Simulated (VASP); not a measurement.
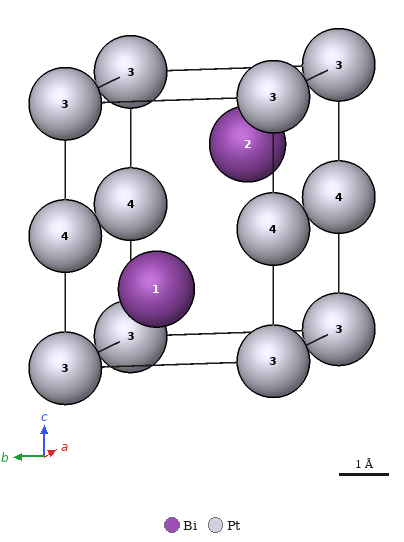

Figure 1. The structure as given in the input (spheres-only view of the cell of the calculation, seen at an oblique angle; atoms are numbered from 1 in the order of the input).

## Geometry relaxation of BiPt (part 1 of 2)

BiPt (P6₃/mmc, 4 atoms in the cell), computed with Kohn-Sham DFT of a periodic cell, PBEsol, VASP PAW PBE potentials, recommended, no spin polarisation (VASP 6.6.1).

The structure derives from an entry of the Crystallography Open Database.

INCAR
```
ALGO = Normal
EDIFF = 1E-7
EDIFFG = -0.005
ENCUT = 600
GGA = PS
IBRION = 2
ISIF = 3
ISMEAR = 1
LASPH = True
LCHARG = False
LREAL = False
LWAVE = False
NELM = 80
NSW = 90
PREC = Accurate
SIGMA = 0.1
```

KPOINTS
```
k-points
0
Gamma
  12 12 7
```

POSCAR
```
BiPt                                    
1.0
    4.3615721736      0.0000000000     -0.0000000000
   -2.1807860868      3.7772323056     -0.0000000000
    0.0000000000     -0.0000000000      5.4885058926
  Bi              Pt            
     2     2
Direct
     0.3333333300000021    0.6666666699999979    0.2500000000000000
     0.6666666699999979    0.3333333300000021    0.7500000000000000
     0.0000000000000000    0.0000000000000000    0.0000000000000000
     0.0000000000000000    0.0000000000000000    0.5000000000000000
```

Launched with:
```bash
cat potpaw_PBE.64/Bi_d/POTCAR potpaw_PBE.64/Pt/POTCAR > POTCAR
mpirun -np 1 vasp_std > vasp.out
```

OSZICAR
```
N       E                     dE             d eps       ncg     rms          rms(c)
DAV:   1     0.575292849212E+03    0.57529E+03   -0.27545E+04  4560   0.221E+03
DAV:   2     0.405144402780E+02   -0.53478E+03   -0.51823E+03  4614   0.576E+02
DAV:   3    -0.213900361102E+02   -0.61904E+02   -0.58865E+02  5296   0.187E+02
DAV:   4    -0.239879823557E+02   -0.25979E+01   -0.25665E+01  5348   0.389E+01
DAV:   5    -0.240981139488E+02   -0.11013E+00   -0.11011E+00  6268   0.800E+00    0.103E+01
DAV:   6    -0.237098585768E+02    0.38826E+00   -0.12191E+00  5082   0.749E+00    0.524E+00
DAV:   7    -0.236192856211E+02    0.90573E-01   -0.16284E-01  5528   0.366E+00    0.245E+00
DAV:   8    -0.235997996580E+02    0.19486E-01   -0.73570E-02  5352   0.182E+00    0.376E-01
DAV:   9    -0.235992535104E+02    0.54615E-03   -0.70075E-03  5812   0.921E-01    0.118E-01
DAV:  10    -0.235991179861E+02    0.13552E-03   -0.72741E-04  5214   0.228E-01    0.301E-02
DAV:  11    -0.235991267227E+02   -0.87366E-05   -0.52569E-05  5440   0.532E-02    0.905E-03
DAV:  12    -0.235991273438E+02   -0.62110E-06   -0.51825E-06  5728   0.214E-02    0.409E-03
DAV:  13    -0.235991272116E+02    0.13215E-06   -0.67723E-07  4778   0.672E-03    0.873E-04
DAV:  14    -0.235991271127E+02    0.98897E-07   -0.38122E-08  2754   0.208E-03
   1 F= -.23599127E+02 E0= -.23599354E+02  d E =-.235991E+02
       N       E                     dE             d eps       ncg     rms          rms(c)
DAV:   1    -0.235997649388E+02   -0.63773E-03   -0.15377E-02  5548   0.144E+00    0.148E-01
DAV:   2    -0.235992050115E+02    0.55993E-03   -0.17251E-03  5022   0.409E-01    0.558E-02
DAV:   3    -0.235991331389E+02    0.71873E-04   -0.17162E-04  6144   0.159E-01    0.223E-02
DAV:   4    -0.235991206187E+02    0.12520E-04   -0.61487E-05  6316   0.869E-02    0.618E-03
DAV:   5    -0.235991194663E+02    0.11524E-05   -0.42853E-06  4968   0.168E-02    0.306E-03
DAV:   6    -0.235991191394E+02    0.32693E-06   -0.36307E-07  4190   0.629E-03    0.131E-03
DAV:   7    -0.235991190658E+02    0.73548E-07   -0.17974E-07  2528   0.408E-03
   2 F= -.23599119E+02 E0= -.23599345E+02  d E =0.804690E-05
       N       E                     dE             d eps       ncg     rms          rms(c)
DAV:   1    -0.235993771008E+02   -0.25796E-03   -0.58494E-03  5556   0.888E-01    0.915E-02
DAV:   2    -0.235991609385E+02    0.21616E-03   -0.65767E-04  5022   0.253E-01    0.343E-02
DAV:   3    -0.235991344929E+02    0.26446E-04   -0.65593E-05  6138   0.987E-02    0.136E-02
DAV:   4    -0.235991314230E+02    0.30699E-05   -0.23311E-05  6316   0.535E-02    0.377E-03
DAV:   5    -0.235991328147E+02   -0.13917E-05   -0.16326E-06  4958   0.103E-02    0.187E-03
DAV:   6    -0.235991328625E+02   -0.47751E-07   -0.12623E-07  2692   0.397E-03
   3 F= -.23599133E+02 E0= -.23599359E+02  d E =-.574976E-05
```

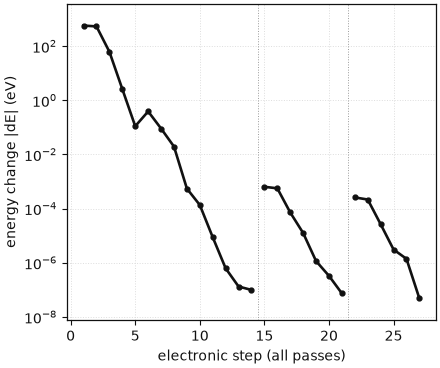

Figure 2. Convergence of the self-consistent field: energy change |dE| against the electronic step. Each stretch between dotted lines is the SCF of one geometry step of a relaxation. The 3 ionic steps take 6 to 14 electronic steps each. The density is held fixed in the first few steps, and dE rises again when its update begins.

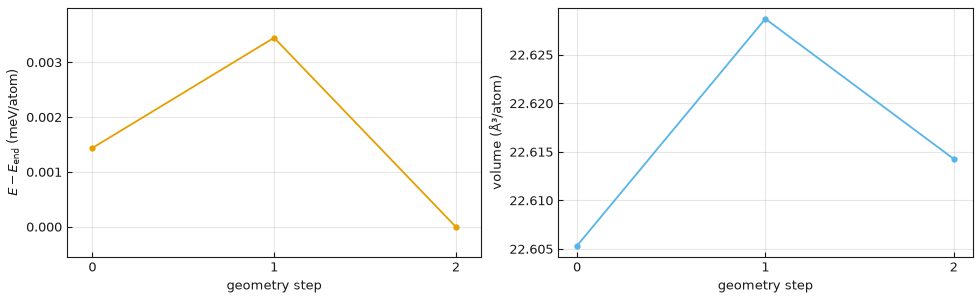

Figure 3. Progress of the relaxation, step by step (steps are counted from 0). No atom moves by more than 0.005 Å. The cell doesn't change. The space group stays P6_3/mmc (No. 194). The energy falls by next to nothing (0.0 meV per atom) in 2 geometry steps. All forces vanish by symmetry, so only the cell relaxes. (Atoms are counted from 1 in the order of the input.)

Parts of OUTCAR
```
EDIFF = 1E-7
   EDIFFG = -0.005
   ENCUT = 600
   GGA = PS
   IBRION = 2
   ISIF = 3
   ISMEAR = 1
   LASPH = True
   LREAL = False
   NELM = 80
   NSW = 90
   PREC = Accurate

 ion  position               nearest neighbor table
   1  0.333  0.667  0.250-   3 2.87   4 2.87   3 2.87   4 2.87   3 2.87   4 2.87   2 3.72   2 3.72
                             2 3.72   2 3.72   2 3.72   2 3.72
   2  0.667  0.333  0.750-   3 2.87   4 2.87   3 2.87   4 2.87   3 2.87   4 2.87   1 3.72   1 3.72
                             1 3.72   1 3.72   1 3.72   1 3.72
   3  0.000  0.000  0.000-   4 2.74   4 2.74   1 2.87   2 2.87   2 2.87   1 2.87   2 2.87   1 2.87

   4  0.000  0.000  0.500-   3 2.74   3 2.74   1 2.87   2 2.87   2 2.87   1 2.87   2 2.87   1 2.87

  LATTYP: Found a hexagonal cell.
 ALAT       =     4.3615721736
 C/A-ratio  =     1.2583778679

  Lattice vectors:

 A1 = (   4.3615721736,   0.0000000000,   0.0000000000)
 A2 = (  -2.1807860868,   3.7772323056,   0.0000000000)
 A3 = (   0.0000000000,   0.0000000000,   5.4885058926)

Analysis of symmetry for initial positions (statically):
=====================================================================
 Subroutine PRICEL returns:
 Original cell was already a primitive cell.

 Routine SETGRP: Setting up the symmetry group for a
 hexagonal supercell.

 Subroutine GETGRP returns: Found 24 space group operations
 (whereof 12 operations were pure point group operations)
 out of a pool of 24 trial point group operations.

The static configuration has the point symmetry D_3d.
 The point group associated with its full space group is D_6h.

Analysis of symmetry for dynamics (positions and initial velocities):
=====================================================================
 Subroutine PRICEL returns:
 Original cell was already a primitive cell.

 Routine SETGRP: Setting up the symmetry group for a
 hexagonal supercell.

 Subroutine GETGRP returns: Found 24 space group operations
 (whereof 12 operations were pure point group operations)
 out of a pool of 24 trial point group operations.

The dynamic configuration has the point symmetry D_3d.
 The point group associated with its full space group is D_6h.

 Subroutine INISYM returns: Found 24 space group operations
 (whereof 12 operations are pure point group operations),
 and found     1 'primitive' translations

----------------------------------------------------------------------------------------

                                     Primitive cell

  volume of cell :      90.4213

  direct lattice vectors                    reciprocal lattice vectors
     4.361572174  0.000000000  0.000000000     0.229275124  0.132372054  0.000000000
    -2.180786087  3.777232306  0.000000000     0.000000000  0.264744109  0.000000000
     0.000000000  0.000000000  5.488505893     0.000000000  0.000000000  0.182198948

  length of vectors
     4.361572174  4.361572176  5.488505893     0.264744109  0.264744109  0.182198948

  position of ions in fractional coordinates (direct lattice)
     0.333333330  0.666666670  0.250000000
     0.666666670  0.333333330  0.750000000
     0.000000000  0.000000000  0.000000000
     0.000000000  0.000000000  0.500000000

  ion indices of the primitive-cell ions
   primitive index   ion index
                 1           1
                 2           2
                 3           3
                 4           4

----------------------------------------------------------------------------------------

 KPOINTS: k-points

Automatic generation of k-mesh.
 Grid dimensions read from file:
 generate k-points for:   12   12    7

 Generating k-lattice:

  Cartesian coordinates                     Fractional coordinates (reciprocal lattice)
     0.019106260  0.011031005  0.000000000     0.083333333 -0.000000000  0.000000000
     0.000000000  0.022062009  0.000000000     0.000000000  0.083333333  0.000000000
     0.000000000  0.000000000  0.026028421     0.000000000  0.000000000  0.142857143

  Length of vectors
     0.022062009  0.022062009  0.026028421

  Shift w.r.t. Gamma in fractional coordinates (k-lattice)
     0.000000000  0.000000000  0.000000000

 Subroutine IBZKPT returns following result:
 ===========================================

 Found     76 irreducible k-points:

 Following reciprocal coordinates:
            Coordinates               Weight
  0.000000  0.000000  0.000000      1.000000
  0.083333 -0.000000  0.000000      6.000000
  0.166667  0.000000  0.000000      6.000000
  0.250000  0.000000  0.000000      6.000000
  0.333333  0.000000  0.000000      6.000000
  0.416667  0.000000  0.000000      6.000000
  0.500000  0.000000  0.000000      3.000000
  0.083333  0.083333  0.000000      6.000000
  0.166667  0.083333  0.000000     12.000000
  0.250000  0.083333  0.000000     12.000000
  0.333333  0.083333  0.000000     12.000000
  0.416667  0.083333  0.000000     12.000000
  0.166667  0.166667  0.000000      6.000000
  0.250000  0.166667  0.000000     12.000000
  0.333333  0.166667  0.000000     12.000000
  0.416667  0.166667  0.000000      6.000000
  0.250000  0.250000  0.000000      6.000000
  0.333333  0.250000  0.000000     12.000000
  0.333333  0.333333  0.000000      2.000000
  0.000000  0.000000  0.142857      2.000000
  0.083333 -0.000000  0.142857     12.000000
  0.166667  0.000000  0.142857     12.000000
  0.250000  0.000000  0.142857     12.000000
  0.333333  0.000000  0.142857     12.000000
 [... further k-points ...]
   k-points           NKPTS =     76   k-points in BZ     NKDIM =     76   number of bands    NBANDS=     30
   number of dos      NEDOS =    301   number of ions     NIONS =      4
   total plane-waves  NPLWV =  62208
   dimension x,y,z NGX =    36 NGY =   36 NGZ =   48
   dimension x,y,z NGXF=    72 NGYF=   72 NGZF=   96
   ions per type =               2   2
   NGX,Y,Z   is equivalent  to a cutoff of  13.72, 13.72, 14.54 a.u.
   NGXF,Y,Z  is equivalent  to a cutoff of  27.44, 27.44, 29.08 a.u.
 SYSTEM =  unknown system
   PREC   = accura    normal or accurate (medium, high low for compatibility)
   ISTART =      0    job   : 0-new  1-cont  2-samecut
   ICHARG =      2    charge: 1-file 2-atom 10-const
   ISPIN  =      1    spin polarized calculation?
   LNONCOLLINEAR =      F non collinear calculations
   LSORBIT =      F    spin-orbit coupling
   LASPH  =      T    aspherical Exc in radial PAW
   ENCUT  =  600.0 eV  44.10 Ry    6.64 a.u.   8.71  8.71 10.96*2*pi/ulx,y,z
   NELM   =     80;   NELMIN=  2; NELMDL= -5     # of ELM steps
   EDIFF  = 0.1E-06   stopping-criterion for ELM
   LREAL  =      F    real-space projection
   EDIFFG = -.5E-02   stopping-criterion for IOM
   NSW    =     90    number of steps for IOM
   IBRION =      2    ionic relax: 0-MD 1-quasi-New 2-CG
   NFREE  =      1    steps in history (QN), initial steepest desc. (CG)
   ISIF   =      3    stress and relaxation
   ISYM   =      2    0-nonsym 1-usesym 2-fastsym
   POTIM  = 0.5000    time-step for ionic-motion
   TEBEG  =    0.0;   TEEND  =   0.0 temperature during run
   PSTRESS=    0.0 pullay stress
   NELECT =      50.0000    total number of electrons
   NUPDOWN=      -1.0000    fix difference up-down
   EMIN   =  10.00;   EMAX   =-10.00  energy-range for DOS
   EFERMI =   0.00;   METHOD = LEGACY
   ISMEAR =     1;   SIGMA  =   0.10  broadening in eV -4-tet -1-fermi 0-gaus
   EFERMI_NEDOS =   21; number of points for ismear=-14 and -15
   IALGO  =     38    algorithm
   IMIX   =      4    mixing-type and parameters
     AMIX     =   0.40;   BMIX     =  1.00
     AMIX_MAG =   1.60;   BMIX_MAG =  1.00
  volume/ion in A,a.u.               =      22.61       152.55
  Fermi-wavevector in a.u.,A,eV,Ry     =   1.343717  2.539257 24.566351  1.805576
  Thomas-Fermi vector in A             =   2.471769
   LORBIT       =      0    0 simple, 1 ext, 2 COOP (PROOUT), +10 PAW based schemes
   GGA     = PS    functional components
   LHFCALC =     F    Hartree Fock is set to
   AEXX    =    0.0000 exact exchange contribution
   IVDW    =     0    specifies the selected vdW correction
   LEPSILON=     F    determine dielectric tensor
   LRPA    =     F    only Hartree local field effects (RPA)
 conjugate gradient relaxation of ions
 non-spin polarized calculation
 Methfessel and Paxton  Order N= 1 SIGMA  =   0.10
  energy-cutoff  :      600.00
  volume of cell :       90.42
 maximum number of plane-waves:      3040
 NGX is ok and might be reduce to    36
   NGX = 17   NGY = 17   NGZ = 21

--------------------------------------- Ionic step        1  -------------------------------------------

 number of electron      49.9999996 magnetization

 Free energy of the ion-electron system (eV)
  ---------------------------------------------------
  ext. energy  EPLUGINS =         0.00000000
  ---------------------------------------------------
  free energy    TOTEN  =       -23.59912711 eV

  energy without entropy =      -23.59980706  energy(sigma->0) =      -23.59935376

------------------------ aborting loop because EDIFF is reached ----------------------------------------

  FORCE on cell =-STRESS in cart. coord.  units (eV):
  Direction    XX          YY          ZZ          XY          YZ          ZX
  --------------------------------------------------------------------------------------
  -------------------------------------------------------------------------------------
  Total        0.0293272      0.0293272      0.0270270      0.0000000      0.0000000      0.0000000
  in kB        0.5196499      0.5196499      0.4788924      0.0000000      0.0000000      0.0000000
  external PRESSURE =       0.5060641 kB  Pullay stress =       0.0000000 kB

 VOLUME and BASIS-vectors are now :
```

Run time: the PBEsol cell relaxation behind this (4 atoms in its input) needed 3.1 min of wall time on one MPI rank of Intel Xeon 6975P-C (Granite Rapids). The host was shared with other jobs, which can slow a run.
